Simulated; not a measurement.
# ZnPbO2: from a guess to a relaxed structure, part 2 of 2

The task: take a trial cell of ZnPbO2 to zero force and stress.

DFT PBE, scalar-relativistic, plane waves, PAW.

## Step 4: Relaxation on the finer mesh

The end of the coarse run is made exact in the group found at a tolerance of 0.06 Å and reduced to its primitive cell.

Contents of input.yaml:

```yaml
crystal:
  lattice:
    - [1.6299248882, 0.941037573, 6.4605946871]
    - [-1.6299248882, 0.941037573, 6.4605946871]
    - [0.0, -1.8820751459, 6.4605946871]
  atoms:
    - { symbol: Zn, position: [0.5, 0.5, 0.5] }
    - { symbol: Pb, position: [0.0, 0.0, 0.0] }
    - { symbol: O, position: [0.1139224754, 0.1139224754, 0.1139224754] }
    - { symbol: O, position: [0.8860775246, 0.8860775246, 0.8860775246] }
basis:
  ecutwfc: 420
kpoints:
  mp_grid: { grid: [18, 18, 18] }
hamiltonian:
  xc: pbe
scf:
  occupations: { method: gaussian, width: 0.1 }
output:
  forces: true
  stress: true
  eigenvalues: true
  write_density: true
  write_potential: true
  elf: true
  volumetric_format: npy
relax:
  adjacent_minimum: "off"
  f_tol: 0.01
  max_steps: 80
  cell: { stress_tol: 0.05 }
```

The run is started by

```sh
$ dft run input.yaml --threads 1 --pin off --max-ram 2560MiB --backend cpu --events-out ev --progress --plain --runs-dir out
```

The program printed:

```text
Warning: RAYON_NUM_THREADS=1 ignored (pool sized by the plan → 1); use --threads N
basis.fft_grid_basis auto: the FFT boxes are laid along the combinations [[1, -1, 0], [0, 1, 0], [0, -1, 1]] of the cell's own vectors, 3.260, 6.729 and 3.260 Å long. The dense box has 24×45×24 points. Along the cell's own vectors, as sized, it would have 45×45×45, 3.52 times as many. Of the 12 symmetry operations that the crystal satisfies within crystal.symmetry.tolerance (time reversal apart; of a slab, those that keep its plane) the dense box along the cell's own vectors carries 12, and the one as laid loses 8 of those. basis.fft_grid_basis: typed keeps the cell's own vectors: state it where this run's energies or levels are differenced outside the engine with another run's, or held beside a run that keeps those vectors. Those combinations have planes normal to reciprocal vector 3, as the cell's own vectors have. Each planar average written beside output.write_density, output.write_potential has a row for each plane of the box: 24. The volumetric files lie along those combinations, not along the cell's own vectors: a cube or XSF file states them, and fields.json those of NumPy files.
Engine: dft, aarch64-unknown-linux-gnu
Pseudopotentials: kind: paw
Pseudopotential: Zn, paw, valence charge 12, recommended cutoff 420 eV (normal), Zn.paw
Pseudopotential: Pb, paw, valence charge 14, recommended cutoff 420 eV (normal), Pb.paw
Pseudopotential: O, paw, valence charge 6, recommended cutoff 420 eV (normal), O.paw
Functional definition: PBE
  parameter kappa = 0.804
  parameter beta = 0.06672455060314922
  exchange = pbe_x(kappa = kappa, mu = beta*pi^2/3)
  correlation = pbe_c(beta = beta)
Crystal: 4 atoms, lattice volume = 59.456 Å³
Basis set: ecut = 420 eV, 1197 PW (Γ), FFT grids on a1−a2, a2, −a2+a3, exchange–correlation on 48×90×48 points (8 copies of the dense FFT grid, shifted against one another)
Bands: 23, of which v1, the nominal top of the filled ones, is band 19 counted from 1 (18 counted from 0)
Symmetry: 12 space group operations
Space group: R-3m (ITA 166), of the structure as read, at distance tolerance 3.9e-5 Å
k-points: 580 of 5832
Non-local potential: Zn, projectors of the file, l = 0: 2, l = 1: 2, l = 2: 3, l = 3: 1
Non-local potential: Pb, projectors of the file, l = 0: 2, l = 1: 2, l = 2: 2, l = 3: 2
Non-local potential: O, projectors of the file, l = 0: 2, l = 1: 2, l = 2: 1
PAW form: soft (Blöchl's): semilocal exchange-correlation on the pseudo side does not see the compensation charge
PAW one-centre angular grid: Zn, 590 points (default); XC on 64 Gauss nodes
PAW one-centre angular grid: Pb, 590 points (default); XC on 64 Gauss nodes
PAW one-centre angular grid: O, 110 points (default); XC on 64 Gauss nodes
Initial density: superposition of atomic densities (neutral atoms: chi_scale 0, normalization atom), corrected by the library's trained network
Initial wavefunctions: pseudopotential atomic-orbital guess
Functional: x = pbe(κ = 0.804, μ = 0.2195149727645171), c = pbe(β = 0.06672455060314922)
SCF iter   1: F=—  HF=-16358.348014 eV  |F-HF|=—  |Δ(HF+E_count)|=         —  Δρ=6.44e-3  dr2=6.09e-2  ethr=1.77e-3  ⟨swp⟩=6.0  Hψ=59598  notcnv=0
preconditioner: auto → Kerker (q_TF=auto, 2.532 Å⁻¹)  [metal: Δε(μ)=0.014 eV  Ē_g=13.473 eV  σ=0.100 eV  W_gap=0.08  n_scr=16 (ndim 8)  ℏωp=29.7 eV  f_vac=0.008  D(μ)=1.27/eV (n_scr^D=4)]
SCF iter   2: F=—  HF=-16358.343142 eV  |F-HF|=—  |Δ(HF+E_count)|=   4.87e-3  Δρ=2.85e-3  dr2=2.19e-2  ethr=1.60e-4  ⟨swp⟩=1.0  Hψ=18011  notcnv=0
SCF iter   3: F=—  HF=-16358.340204 eV  |F-HF|=—  |Δ(HF+E_count)|=   2.94e-3  Δρ=1.97e-3  dr2=6.27e-3  ethr=5.78e-5  ⟨swp⟩=2.1  Hψ=15351  notcnv=0
SCF iter   4: F=—  HF=-16358.338775 eV  |F-HF|=—  |Δ(HF+E_count)|=   1.43e-3  Δρ=7.21e-4  dr2=6.53e-4  ethr=1.65e-5  ⟨swp⟩=2.1  Hψ=18175  notcnv=0
SCF iter   5: F=—  HF=-16358.338673 eV  |F-HF|=—  |Δ(HF+E_count)|=   1.01e-4  Δρ=2.13e-4  dr2=5.25e-5  ethr=1.72e-6  ⟨swp⟩=2.1  Hψ=19121  notcnv=0
SCF iter   6: F=—  HF=-16358.338704 eV  |F-HF|=—  |Δ(HF+E_count)|=   3.09e-5  Δρ=6.23e-5  dr2=3.21e-6  ethr=1.38e-7  ⟨swp⟩=2.5  Hψ=22041  notcnv=0
SCF iter   7: F=—  HF=-16358.338706 eV  |F-HF|=—  |Δ(HF+E_count)|=   2.17e-6  Δρ=2.33e-5  dr2=4.36e-7  ethr=8.45e-9  ⟨swp⟩=2.0  Hψ=19263  notcnv=0
SCF iter   8: F=-16358.338707 eV  HF=-16358.338707 eV  |F-HF|=2.38e-8  |Δ(HF+E_count)|=   3.11e-7  Δρ=5.47e-6  dr2=1.47e-8  ethr=2.63e-10  ⟨swp⟩=11.4  Hψ=105717  notcnv=0
SCF 1 converged in 8 iterations: F = -16358.338707 eV  dr2 = 1.47e-8
relax step   1: F+E_penalty+E_count = -16358.33870677 eV  Δ(F+E_penalty+E_count) = +0.000e0 eV  max|allowed force component| = 3.026e-3 eV/Å  Δτ_max = 0.0000 Å  P = -0.156 GPa  Ω = 59.456 Å³  (8 SCF iters, dr2 threshold 1.00e-7 eV, accepted)
Crystal: 4 atoms, lattice volume = 59.362 Å³
Initial density: handed on by an earlier stage of this run
Initial wavefunctions: those handed on with the density
iter 1 solved again at ethr=4.90e-8 eV; its pass at ethr=3.10e-3 eV (dr2=1.86e-5 eV) is discarded
SCF iter   1: F=—  HF=-16358.339021 eV  |F-HF|=—  |Δ(HF+E_count)|=         —  Δρ=2.25e-4  dr2=1.93e-5  ethr=4.90e-8  ⟨swp⟩=3.1  Hψ=73549  notcnv=0
preconditioner: auto → Kerker (q_TF=auto, 2.533 Å⁻¹)  [metal: Δε(μ)=0.002 eV  Ē_g=13.441 eV  σ=0.100 eV  W_gap=0.01  n_scr=16 (ndim 8)  ℏωp=29.7 eV  f_vac=0.007  D(μ)=1.43/eV (n_scr^D=4)]
SCF iter   2: F=—  HF=-16358.339054 eV  |F-HF|=—  |Δ(HF+E_count)|=   3.25e-5  Δρ=1.10e-4  dr2=4.58e-6  ethr=4.90e-8  ⟨swp⟩=2.3  Hψ=16978  notcnv=0
SCF iter   3: F=—  HF=-16358.339054 eV  |F-HF|=—  |Δ(HF+E_count)|=   9.92e-9  Δρ=3.88e-5  dr2=1.03e-6  ethr=1.21e-8  ⟨swp⟩=2.2  Hψ=20139  notcnv=0
SCF iter   4: F=—  HF=-16358.339054 eV  |F-HF|=—  |Δ(HF+E_count)|=   1.21e-7  Δρ=1.36e-5  dr2=1.14e-7  ethr=2.72e-9  ⟨swp⟩=2.0  Hψ=19483  notcnv=0
iter 5 did not close the SCF: its close was put off for the readings that it lacked (scf_convergence_deferred on its scf_iter line)
SCF iter   5: F=-16358.339054 eV  HF=-16358.339054 eV  |F-HF|=1.46e-10  |Δ(HF+E_count)|=   3.75e-8  Δρ=3.66e-6  dr2=8.75e-9  ethr=2.99e-10  ⟨swp⟩=2.0  Hψ=19258  notcnv=0
SCF iter   6: F=-16358.339054 eV  HF=-16358.339054 eV  |F-HF|=1.09e-10  |Δ(HF+E_count)|=   3.20e-9  Δρ=8.30e-7  dr2=7.92e-10  ethr=2.30e-11  ⟨swp⟩=7.2  Hψ=90600  notcnv=0
SCF 2 converged in 6 iterations: F = -16358.339054 eV  dr2 = 7.92e-10
relax step   2: F+E_penalty+E_count = -16358.33905380 eV  Δ(F+E_penalty+E_count) = -3.470e-4 eV  max|allowed force component| = 6.427e-3 eV/Å  Δτ_max = 0.0013 Å  P = -0.017 GPa  Ω = 59.362 Å³  energy of the carried Pulay correction = +2.993e-4 eV  (6 SCF iters, dr2 threshold 7.22e-8 eV, accepted)
Initial wavefunctions: pseudopotential atomic-orbital guess (no wavefunctions were taken with the density)
iter 1 solved again at ethr=8.75e-8 eV; its pass at ethr=3.10e-3 eV (dr2=3.33e-5 eV) is discarded
SCF iter   1: F=—  HF=-16358.338716 eV  |F-HF|=—  |Δ(HF+E_count)|=         —  Δρ=1.37e-5  dr2=2.05e-8  ethr=8.75e-8  ⟨swp⟩=4.0  Hψ=101242  notcnv=0
preconditioner: auto → Kerker (q_TF=auto, 2.533 Å⁻¹)  [metal: Δε(μ)=0.002 eV  Ē_g=13.440 eV  σ=0.100 eV  W_gap=0.01  n_scr=16 (ndim 8)  ℏωp=29.7 eV  f_vac=0.007  D(μ)=1.44/eV (n_scr^D=4)]
SCF iter   2: F=—  HF=-16358.338750 eV  |F-HF|=—  |Δ(HF+E_count)|=   3.38e-5  Δρ=7.17e-6  dr2=6.72e-9  ethr=5.40e-11  ⟨swp⟩=3.1  Hψ=31362  notcnv=0
SCF iter   3: F=—  HF=-16358.338750 eV  |F-HF|=—  |Δ(HF+E_count)|=   7.57e-9  Δρ=2.84e-6  dr2=1.36e-9  ethr=1.77e-11  ⟨swp⟩=2.3  Hψ=19940  notcnv=0
SCF iter   4: F=—  HF=-16358.338750 eV  |F-HF|=—  |Δ(HF+E_count)|=   1.52e-9  Δρ=7.27e-7  dr2=1.92e-10  ethr=3.58e-12  ⟨swp⟩=2.0  Hψ=20576  notcnv=0
iter 5 did not close the SCF: its close was put off for the readings that it lacked (scf_convergence_deferred on its scf_iter line)
SCF iter   5: F=-16358.338750 eV  HF=-16358.338750 eV  |F-HF|=7.28e-12  |Δ(HF+E_count)|=  8.37e-11  Δρ=1.46e-7  dr2=3.29e-11  ethr=1.00e-12  ⟨swp⟩=2.0  Hψ=19521  notcnv=0
SCF iter   6: F=-16358.338750 eV  HF=-16358.338750 eV  |F-HF|=1.46e-11  |Δ(HF+E_count)|=  2.00e-11  Δρ=6.32e-8  dr2=9.09e-12  ethr=1.00e-12  ⟨swp⟩=6.2  Hψ=75333  notcnv=0
SCF 3 converged in 6 iterations: F = -16358.338750 eV  dr2 = 9.09e-12
relax step   3: F+E_penalty+E_count = -16358.33874971 eV  Δ(F+E_penalty+E_count) = +3.041e-4 eV  max|allowed force component| = 6.346e-3 eV/Å  Δτ_max = 0.0000 Å  P = -0.024 GPa  Ω = 59.362 Å³  stress off target by 4.31e-2 GPa  SCF on the basis re-selected at this cell (its energy is not comparable with the rows above)  (6 SCF iters)
basis re-selected at this cell: Δ(F+E_penalty+E_count) = +3.041e-4 eV, ΔP = -0.007 GPa vs the last step (what re-selecting the basis moved, of the pressure what is left beyond the Pulay correction that the steps carried, after the strain that the cell walked since its last selection, with what the two solves' SCF thresholds leave and, on support functions, any second-order correction that the steps lacked; it is no measure of the basis error at this ecutwfc). This SCF's stress stands 4.31e-2 GPa from its target on what of the cell is left free (relax.cell.stress_tol is 5.00e-2 GPa) and its largest allowed force component is 6.35e-3 eV/Å (relax.f_tol is 1.00e-2 eV/Å): within both
SCF converged after 6 iterations
Free energy (F): -16358.338750 eV
Harris-Foulkes:  -16358.338750 eV  (|F-HF|=1.46e-11)
Internal energy: -16358.331571 eV  (E = F + TS)
E sigma→0 (E₀):  -16358.335160 eV
Entropy (-TS):   -0.007179 eV (-1.795 meV/atom)
Fermi energy:    8.697733 eV
--- Per-component energies (eV) ---
  E_band       = 12.311518
  E_kinetic    = 766.930467
  E_local      = -3400.533270  (includes V_loc(G=0)·N_el)
  E_nonlocal   = 1067.381139
  E_hartree    = 1381.735075
  E_xc         = -501.830966
  E_vxc        = -368.334477  (∫ρ·V_xc dr)
  E_paw        = -12557.624209  (= ΣΔE_a)
  E_vpaw       = -816.606755  (= ΣTr[D̂ρ^β])
  E_aug_tail   = 0.004374  (compensation charges beyond the density's cutoff)
  E_ewald      = -3114.394181
  E_smearing   = -0.007179  (= −TS)
  E_closure    = -0.000000  (closes the sum)
  Σ components = -16358.338750   (vs F -16358.338750, Δ=0.00e0)
--- Forces (eV/Å), atoms counted from 1 ---
  atom   1  Zn     0.00000000     0.00000000    -0.00000000
  atom   2  Pb     0.00000000    -0.00000000     0.00000000
  atom   3  O     -0.00000000     0.00000000     0.00634628
  atom   4  O      0.00000000    -0.00000000    -0.00634628
  max |Σ_I F_I| component: 3.16e-30 eV/Å
--- Stress (GPa, compression-positive) ---
       -0.014307      -0.000000      -0.000000
       -0.000000      -0.014307      -0.000000
       -0.000000      -0.000000      -0.043089
  P = ⅓ Tr σ = -0.0239 GPa (-0.239 kbar)
--- Band table (eV; the first three rows and the last of 580) ---
  k-point 0: bands = ["-9.5271", "-7.9602", "-7.9602", "-7.9487", "-7.5096", "-7.5096", "-7.4228", "-1.4531", "3.5381", "3.5381", "3.9693", "4.3641", "4.3641", "5.6199", "6.5635", "7.5599", "7.5599", "8.5142", "8.5142", "12.4246", "13.5227", "17.4070", "18.6757"]
  k-point 1: bands = ["-9.5131", "-7.9633", "-7.9505", "-7.9473", "-7.5161", "-7.5113", "-7.4010", "-1.3985", "3.5245", "3.5487", "3.9766", "4.3540", "4.3590", "5.6627", "6.4626", "7.5368", "7.5743", "8.4410", "8.5050", "12.4866", "13.6298", "17.4924", "17.9241"]
  k-point 2: bands = ["-9.4724", "-7.9737", "-7.9546", "-7.9098", "-7.5352", "-7.5162", "-7.3374", "-1.2343", "3.4902", "3.5790", "3.9992", "4.3230", "4.3460", "5.7486", "6.2447", "7.4669", "7.5615", "8.2639", "8.4814", "12.6645", "13.9210", "16.3593", "17.7270"]
  k-point 579: bands = ["-9.0099", "-8.9144", "-7.9602", "-7.9602", "-7.5094", "-7.5094", "-7.0200", "-1.0148", "2.9239", "3.5241", "3.5241", "4.3638", "4.3638", "5.2238", "7.6877", "7.6877", "8.3979", "8.3979", "8.5838", "10.4117", "15.3930", "16.0754", "18.6833"]
--- Relaxed structure (2 steps of the walk, 2 accepted, 1 SCFs on fresh bases) ---
  F+E_penalty+E_count = -16358.33874971 eV   max|allowed force component| = 6.346e-3 eV/Å   (the final SCF, on the basis selected at the relaxed cell)
  cell:  # Å, volume = 59.3617 Å³
    - [1.6285380933892977, 0.9402369066205395, 6.461301887952927]
    - [-1.6285380933892977, 0.9402369066205395, 6.461301887952927]
    - [1.3906795161453285e-33, -1.8804738131910725, 6.461301887960203]
  atoms:
    - { symbol: Zn, position: [0.5000000000000001, 0.5000000000000001, 0.5] }
    - { symbol: Pb, position: [2.7969617478113195e-21, 2.7969617478113255e-21, 2.796961747885629e-21] }
    - { symbol: O, position: [0.11385794086124736, 0.11385794086124736, 0.11385794086124736] }
    - { symbol: O, position: [0.8861420591387528, 0.8861420591387528, 0.8861420591387528] }
```

Run time: 2.2 min. Hardware: 1 thread of Arm Neoverse V2, shared host; peak memory 0.88 GiB.

The steps of the relaxation:

```csv
step,E - E(step 1) (eV/cell),largest force component (eV/Å),pressure (GPa),volume (Å³)
1,0.0000,0.0030,-0.16,59.46
2,-0.0003,0.0064,-0.02,59.36
3,0.0000,0.0063,-0.02,59.36
```

Step 1 is the start. Step 3 repeats the geometry before it on a plane-wave basis chosen anew for that cell, so its energy need not be comparable with the rows above.

Lengths and angles in the start's conventional setting:

|  | before | after | change |
| --- | --- | --- | --- |
| a (Å) | 3.260 | 3.257 | -0.1 % |
| b (Å) | 3.260 | 3.257 | -0.1 % |
| c (Å) | 19.382 | 19.384 | 0.0 % |
| volume (Å³/atom) | 14.86 | 14.84 | -0.2 % |
| shortest distance (Å) | 2.142 | 2.141 | 0.0 % |
| space group (0.01 Å) | R-3m | R-3m | same |

Forces and stress were held to the start's 12 operations: a distortion of lower symmetry was not tested.

Axes a, b and c in the maps are those of this run's conventional cell (a, b, c = 3.257, 3.257, 19.384 Å).

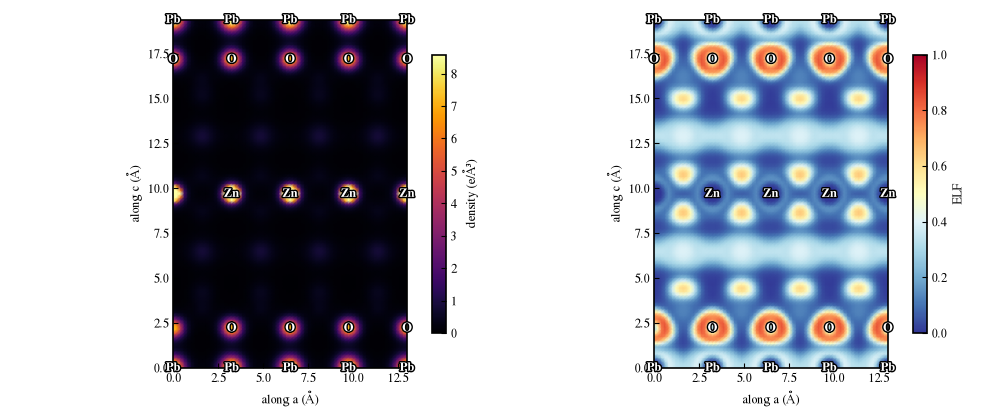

Density (left) and ELF (right) in a lattice plane of the grid's cell (edges 3.26 and 19.38 Å, at 0.000 of the third edge), which holds Zn and Pb and O. Only atoms in the plane are labelled; the density scale stops at 8.59 e/Å³. Both are smooth fields of the valence electrons: close to the nuclei they are not physical.

The highest ELF values outside the cores: 0.84 beside O, off the lines to its neighbours, 0.6 Å from O; 0.84 in the shell around O, 0.6 Å from O.

## Step 5: Results

This closing draws on all 2 parts. Changes of volume or cell count from the first structure of part 1.

```
                                                              quantity                                                                        value
                                symmetry at the end (tolerance 0.05 Å)                                                   space group R-3m (No. 166)
                                                     conventional cell  a = 3.257 Å, b = 3.257 Å, c = 19.384 Å, α = 90.00°, β = 90.00°, γ = 120.00°
                                                                volume                                                                14.84 Å³/atom
energy over the elements (uncorrected; H, N, O, F and Cl as molecules)                                                                -0.74 eV/atom
                                                       gap on the mesh                                                                 none (metal)
```

**Reading.** The space group R-3m (No. 166) is kept, and the volume per atom grows by 0.9 % from the first guess. It lies below the elements, which doesn't yet make it stable: competing phases were not computed in this session. No finished test with a distortion of lower symmetry is shown, so the end may be a saddle point. The runs treat Pb without spin-orbit coupling.
